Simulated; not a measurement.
Run report: EuBe2, single-point calculation

- system: EuBe2 (P6/mmm, 3 atoms in the cell)
- method: DFT, RPBE, plane waves, PAW, spin-polarised

The structure was made by a generator, so it may or may not be a known phase. Figures and captions count atoms from 1; the log counts them from 0 in places.

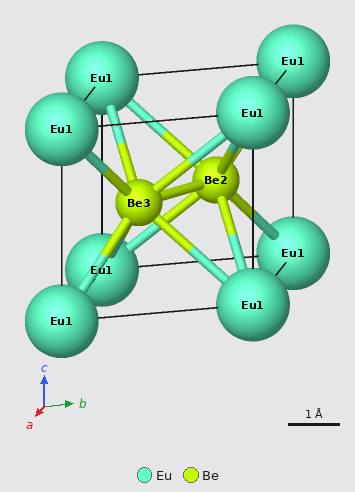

The input geometry (ball-and-stick view of the cell of the calculation, seen slightly off an axis; atoms are numbered from 1 in the order of the input).

### Input
```yaml
crystal:
  lattice:
    - [4.0173854589, -3.1e-09, 0.0]
    - [-2.0086927268, 3.4791578658, 0.0]
    - [0.0, 0.0, 3.9574310999]
  atoms:
    - { symbol: Eu, position: [0.0, 0.0, 0.0], spin: 7.42 }
    - { symbol: Be, position: [0.3333333333, 0.6666666667, 0.5] }
    - { symbol: Be, position: [0.6666666667, 0.3333333333, 0.5] }
basis:
  ecutwfc: 420
kpoints:
  mp_grid: { grid: [12, 12, 10] }
hamiltonian:
  xc: rpbe
scf:
  occupations: { method: gaussian, width: 0.1 }
  algorithm: direct_min
output:
  forces: true
  eigenvalues: true
  stress: true
magnetization:
  spin_polarized: true
```

Machine: 1 thread of Arm Neoverse V2, 24 GiB of memory available, shared host.

Launch command:
```bash
dft run input.yaml --threads 1 --pin off --max-ram 2560MiB --backend cpu --events-out ev --progress --plain --runs-dir out
```

### The program's output
```
Warning: where an SCF of this run starts from atoms to list the orders of its open shells, Eu (site 0, from 0) starts with 6.32 μB on its 4f shell and 0.68 μB on its 5d shell, in the place of the 7.42 μB that the deck gives it: its open shells can hold no more by Hund's first rule. To start from spheres of the given moment, type scf.initial_density.shell_occupations: []
Engine: dft, aarch64-unknown-linux-gnu
Pseudopotentials: kind: paw
Pseudopotential: Eu, paw, valence charge 17, recommended cutoff 420 eV (normal), Eu.paw
Pseudopotential: Be, paw, valence charge 2, recommended cutoff 420 eV (normal), Be.paw
Functional definition: RPBE
  parameter kappa = 0.804
  parameter beta = 0.06672455060314922
  exchange = rpbe_x(kappa = kappa, mu = beta*pi^2/3)
  correlation = pbe_c(beta = beta)
Crystal: 3 atoms, lattice volume = 55.313 Å³
Basis set: ecut = 420 eV, 1081 PW (Γ), exchange–correlation on 54×54×54 points (8 copies of the dense FFT grid, shifted against one another)
Bands: 19, of which v1, the nominal top of the filled ones, is band 11 counted from 1 (10 counted from 0)
Symmetry: 24 space group operations
Space group: P6/mmm (ITA 191), of the structure as read, at distance tolerance 3.8e-5 Å
Magnetic group: BNS 191.233 (UNI 1463), of the structure as read, at distance tolerance 3.8e-5 Å
k-points: 114 of 1440
Non-local potential: Eu, projectors of the file, l = 0: 3, l = 1: 2, l = 2: 2, l = 3: 3
Non-local potential: Be, projectors of the file, l = 0: 2, l = 1: 2, l = 2: 1
PAW form: soft (Blöchl's): semilocal exchange-correlation on the pseudo side does not see the compensation charge
PAW frozen core: Eu, regenerated for the run's functional, and the local potential with it (the file was generated under x = pbe(κ = 0.804, μ = 0.2195149727645171), c = pbe(β = 0.06672455060314922))
PAW frozen core: Be, regenerated for the run's functional, and the local potential with it (the file was generated under x = pbe(κ = 0.804, μ = 0.2195149727645171), c = pbe(β = 0.06672455060314922))
PAW one-centre angular grid: Eu, 590 points (default); XC on 64 Gauss nodes
PAW one-centre angular grid: Be, 110 points (default); XC on 64 Gauss nodes
Initial density: superposition of atomic densities (chi_scale 0.1, normalization cell)
Starting moments: Σ|m| = 7.42 μB on 1 of 3 sites
Initial wavefunctions: pseudopotential atomic-orbital guess
Functional: x = rpbe, c = pbe(β = 0.06672455060314922)
iter 1 solved again at ethr=4.96e-3 eV; its pass at ethr=1.00e-1 eV (dr2=1.04e0 eV) is discarded
SCF iter   1: F=—  HF=-8963.651022 eV  |F-HF|=—  |Δ(HF+E_count)|=         —  Δρ=2.36e-2 (↑2.36e-2 ↓2.18e-2)  dr2=1.04e0  dr2_m=1.68e-1  M=6.830 μB ∫|m|=6.852 μB  β_m=0.30  ethr=4.96e-3  ⟨swp⟩=3.5  Hψ=22519  notcnv=2
Mixer restart at iter 1: flushing history
preconditioner: auto → none  [metal: Δε(μ)=0.001 eV  Ē_g=10.568 eV  σ=0.100 eV  W_gap=0.00  n_scr=8 (ndim 8)  ℏωp=21.8 eV  f_vac=0.000  D(μ)=5.77/eV (n_scr^D=70)  sad-step TF]
SCF iter   2: F=—  HF=-8963.633979 eV  |F-HF|=—  |Δ(HF+E_count)|=   1.70e-2  Δρ=1.85e-2 (↑1.85e-2 ↓1.60e-2)  dr2=5.92e-1  dr2_m=9.69e-2  M=6.894 μB ∫|m|=6.911 μB  β_m=0.65  ethr=4.95e-3  ⟨swp⟩=2.1  Hψ=8669  notcnv=0  defer=3
iter 3 solved again at ethr=3.53e-5 eV; its pass at ethr=2.82e-3 eV (dr2=7.41e-3 eV) is discarded
SCF iter   3: F=—  HF=-8963.741718 eV  |F-HF|=—  |Δ(HF+E_count)|=   1.08e-1  Δρ=4.21e-3 (↑4.21e-3 ↓2.21e-3)  dr2=7.02e-3  dr2_m=2.98e-3  M=7.124 μB ∫|m|=7.137 μB  β_m=0.58  ethr=3.53e-5  ⟨swp⟩=3.7  Hψ=21664  notcnv=0  defer=38
SCF iter   4: F=—  HF=-8963.715868 eV  |F-HF|=—  |Δ(HF+E_count)|=         —  Δρ=5.81e-3 (↑5.81e-3 ↓1.55e-3)  dr2=2.23e-2  dr2_m=5.03e-3  M=7.173 μB ∫|m|=7.185 μB  ethr=3.34e-5  ⟨swp⟩=4.4  Hψ=13464  notcnv=0  defer=9
Mixer restart at iter 4: flushing history
SCF iter   5: F=—  HF=-8963.779747 eV  |F-HF|=—  |Δ(HF+E_count)|=   6.39e-2  Δρ=3.36e-3 (↑3.36e-3 ↓1.76e-3)  dr2=1.29e-2  dr2_m=5.64e-4  M=7.214 μB ∫|m|=7.229 μB  ethr=3.34e-5  ⟨swp⟩=4.7  Hψ=15284  notcnv=0  defer=2
SCF iter   6: F=—  HF=-8963.780093 eV  |F-HF|=—  |Δ(HF+E_count)|=   3.46e-4  Δρ=2.97e-4 (↑2.97e-4 ↓1.55e-4)  dr2=6.84e-5  dr2_m=1.94e-5  M=7.268 μB ∫|m|=7.281 μB  ethr=3.34e-5  ⟨swp⟩=3.0  Hψ=8305  notcnv=0  defer=1
SCF iter   7: F=—  HF=-8963.780172 eV  |F-HF|=—  |Δ(HF+E_count)|=   7.89e-5  Δρ=2.11e-5 (↑2.11e-5 ↓1.28e-5)  dr2=1.94e-7  dr2_m=9.13e-8  M=7.281 μB ∫|m|=7.294 μB  ethr=3.26e-7  ⟨swp⟩=3.8  Hψ=8093  notcnv=0  defer=1
Mixer restart at iter 7: flushing history
SCF iter   8: F=—  HF=-8963.780174 eV  |F-HF|=—  |Δ(HF+E_count)|=   1.71e-6  Δρ=7.54e-6 (↑7.54e-6 ↓2.08e-6)  dr2=2.15e-8  dr2_m=8.38e-9  M=7.281 μB ∫|m|=7.295 μB  β_m=0.58  ethr=9.23e-10  ⟨swp⟩=5.4  Hψ=12434  notcnv=0  defer=1
SCF iter   9: F=—  HF=-8963.780174 eV  |F-HF|=—  |Δ(HF+E_count)|=   1.25e-8  Δρ=8.86e-6 (↑8.86e-6 ↓2.27e-6)  dr2=6.20e-8  dr2_m=8.65e-9  M=7.281 μB ∫|m|=7.295 μB  ethr=1.02e-10  ⟨swp⟩=4.5  Hψ=10738  notcnv=0
Mixer restart at iter 9: flushing history
SCF iter  10: F=-8963.780174 eV  HF=-8963.780174 eV  |F-HF|=3.13e-8  |Δ(HF+E_count)|=   1.70e-8  Δρ=4.38e-6 (↑4.38e-6 ↓1.36e-6)  dr2=2.10e-8  dr2_m=1.53e-9  M=7.282 μB ∫|m|=7.295 μB  ethr=1.02e-10  ⟨swp⟩=4.6  Hψ=10825  notcnv=0  defer=1
iter 11 did not close the SCF: its close was put off until two iterations running show no level that it waits for move by more than its bar (scf_convergence_deferred on its scf_iter line)
SCF iter  11: F=-8963.780174 eV  HF=-8963.780174 eV  |F-HF|=3.13e-8  |Δ(HF+E_count)|=  3.64e-12  Δρ=4.38e-6 (↑4.38e-6 ↓1.36e-6)  dr2=2.10e-8  dr2_m=1.53e-9  M=7.282 μB ∫|m|=7.295 μB  ethr=9.99e-11  ⟨swp⟩=4.6  Hψ=10844  notcnv=0
iter 12 did not close the SCF: its close was put off until two iterations running show no level that it waits for move by more than its bar (scf_convergence_deferred on its scf_iter line)
SCF iter  12: F=-8963.780174 eV  HF=-8963.780174 eV  |F-HF|=3.75e-10  |Δ(HF+E_count)|=  2.42e-10  Δρ=5.89e-7 (↑5.89e-7 ↓4.83e-7)  dr2=7.48e-10  dr2_m=4.57e-11  M=7.281 μB ∫|m|=7.295 μB  ethr=9.99e-11  ⟨swp⟩=2.0  Hψ=6791  notcnv=0
SCF iter  13: F=-8963.780174 eV  HF=-8963.780174 eV  |F-HF|=3.64e-12  |Δ(HF+E_count)|=  2.86e-10  Δρ=6.14e-8 (↑6.14e-8 ↓5.95e-8)  dr2=4.19e-12  dr2_m=1.29e-12  M=7.282 μB ∫|m|=7.295 μB  ethr=3.56e-12  ⟨swp⟩=3.4  Hψ=8131  notcnv=0
SCF 1 converged in 13 iterations: F = -8963.780174 eV  dr2 = 4.19e-12
  Residual-converged pass: ⟨swp⟩=2.1  Hψ=6005  notcnv=0  max |occ|·‖R‖ = 6.7e-6 eV (tolerance 6.7e-6 eV)  dr2=5.18e-12  dr2_m=1.56e-12  dr2_onsite=1.34e-12  max |Δocc| = 1.3e-9
  greatest PAW one-centre occupation: 1.000 electrons in one spin orbital (limit 2), on the Eu atom at site 0 (counted from 0), in its partial waves of l = 0
```

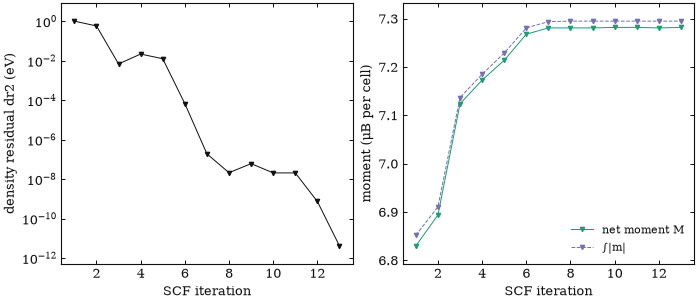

Convergence of the self-consistent field: density residual dr2 and magnetic moment against the SCF iteration. The residual falls unevenly and jumps up by a factor of two or more 2 times on the way down. The net moment goes from 6.8 to 7.3 μB per cell.

```
the search or the solves at the SCF's close seem to have found levels that the self-consistency loop had missed (the run counts 6). By its estimate they hold under 1e-12 electrons; where the run keeps them, the occupations were computed again with them
SCF converged after 13 iterations
Magnetization: 7.2815 μB (14.1408 up, 6.8592 down)
Absolute magnetization: 7.2970 μB (∫|ρ↑−ρ↓|, with the PAW one-centre terms)
Spin contamination: 0.0499 ħ² per cell (⟨S²⟩ above its minimum at these occupations)
Per-site moments (μB) at R_I (Å): [(6.6677400002583, 1.2576252033760413), (0.03769896247073433, 0.9567684126620956), (0.03769896247073429, 0.9567684126620956)]
Free energy (F): -8963.780174 eV
Harris-Foulkes:  -8963.780174 eV  (|F-HF|=3.64e-12)
Internal energy: -8963.762363 eV  (E = F + TS)
E sigma→0 (E₀):  -8963.771268 eV
Entropy (-TS):   -0.017811 eV (-5.937 meV/atom)
Fermi energy:    8.701123 eV
--- Per-component energies (eV) ---
  E_band       = -24.711525
  E_kinetic    = 393.774885
  E_local      = -2178.694819  (includes V_loc(G=0)·N_el)
  E_nonlocal   = 467.368717
  E_hartree    = 875.756828
  E_xc         = -218.209754
  E_vxc        = -245.458765  (∫ρ·V_xc dr)
  E_paw        = -6511.488586  (= ΣΔE_a)
  E_vpaw       = -213.215274  (= ΣTr[D̂ρ^β])
  E_aug_tail   = -0.000001  (compensation charges beyond the density's cutoff)
  E_ewald      = -1792.128025
  E_core_change = -0.141607  (= ΣΔE_core)
  E_smearing   = -0.017811  (= −TS)
  E_closure    = 0.000000  (closes the sum)
  Σ components = -8963.780174   (vs F -8963.780174, Δ=0.00e0)
--- Forces (eV/Å), atoms counted from 1 ---
  atom   1  Eu    -0.00000000     0.00000000     0.00000000
  atom   2  Be     0.00000000     0.00000000    -0.00000000
  atom   3  Be    -0.00000000    -0.00000000     0.00000000
  max |Σ_I F_I| component: 1.85e-17 eV/Å
--- Stress (GPa, compression-positive) ---
        1.841241       0.000000       0.000000
        0.000000       1.841241       0.000000
        0.000000       0.000000       1.910228
  P = ⅓ Tr σ = 1.8642 GPa (18.642 kbar)
--- Band table (eV; the first three rows and the last of 228) ---
  k-point 0 ↑: bands = ["-32.3357", "-10.9238", "-10.9238", "-10.8996", "2.1195", "8.1689", "8.1907", "8.3215", "8.3215", "8.3448", "8.3448", "8.4070", "8.7638", "8.7638", "8.9041", "10.2977", "13.4363", "13.4363", "13.8532"]
  k-point 1 ↑: bands = ["-32.3349", "-10.9235", "-10.9216", "-10.9216", "2.2376", "8.0465", "8.1909", "8.3008", "8.3008", "8.3285", "8.3285", "8.4071", "8.6004", "8.8940", "8.8940", "10.6732", "12.6918", "12.6918", "13.8636"]
  k-point 2 ↑: bands = ["-32.3326", "-10.9854", "-10.9160", "-10.9160", "2.5787", "7.4247", "8.1913", "8.2358", "8.2358", "8.3491", "8.3491", "8.3803", "8.4073", "9.2169", "9.2169", "11.4361", "11.8132", "11.8132", "13.8787"]
  k-point 113 ↓: bands = ["-29.2352", "-8.8343", "-8.8288", "-8.8288", "5.6509", "5.6509", "8.3369", "9.1901", "9.1901", "12.6666", "12.9342", "12.9342", "12.9970", "13.0959", "13.0959", "13.1099", "14.6685", "16.2014", "16.6523"]
```

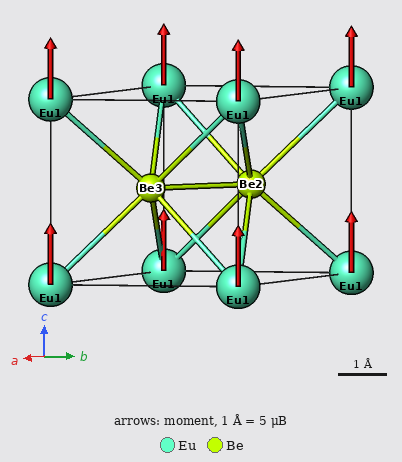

Magnetic moments of the sites as red arrows (ball-and-stick view of the cell of the calculation, seen at an oblique angle; atoms are numbered from 1 in the order of the input); small moments hardly show. The run is collinear, so the axis drawn is arbitrary. Site moments: Eu1 (6.67 μB). They are counted near the atoms and needn't add up to the moment of the cell.

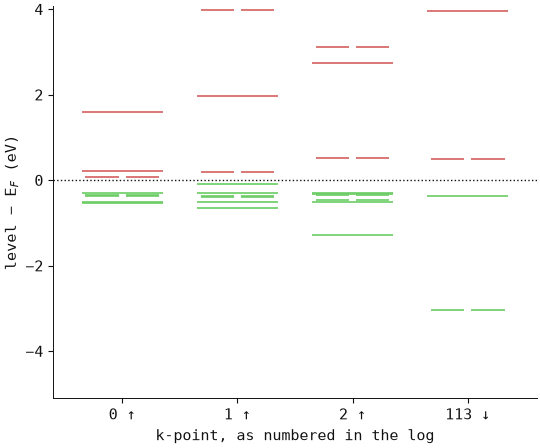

Kohn–Sham levels near the Fermi level (dotted) at the few k-points that the log prints; levels within 0.02 eV of each other stand side by side. The system is metallic on the full mesh.

### Results in brief

- outcome: converged
- space group (tolerance 0.01 Å): P6/mmm (191)
- electrons treated: 21
- free energy: −8963.7802 eV
- Fermi energy: 8.701 eV
- gap on the k-point mesh: none (metallic)
- net moment of the cell: 7.28 μB
- integrated absolute moment: 7.30 μB
- pressure: 1.86 GPa
- largest force (length of the vector): under 0.001 eV/Å
- wall time: 80 s
- peak memory: 0.74 GiB

### Notes

Settings chosen away from the usual ones: hamiltonian.xc set to rpbe (from pbe); scf.algorithm set to direct_min.
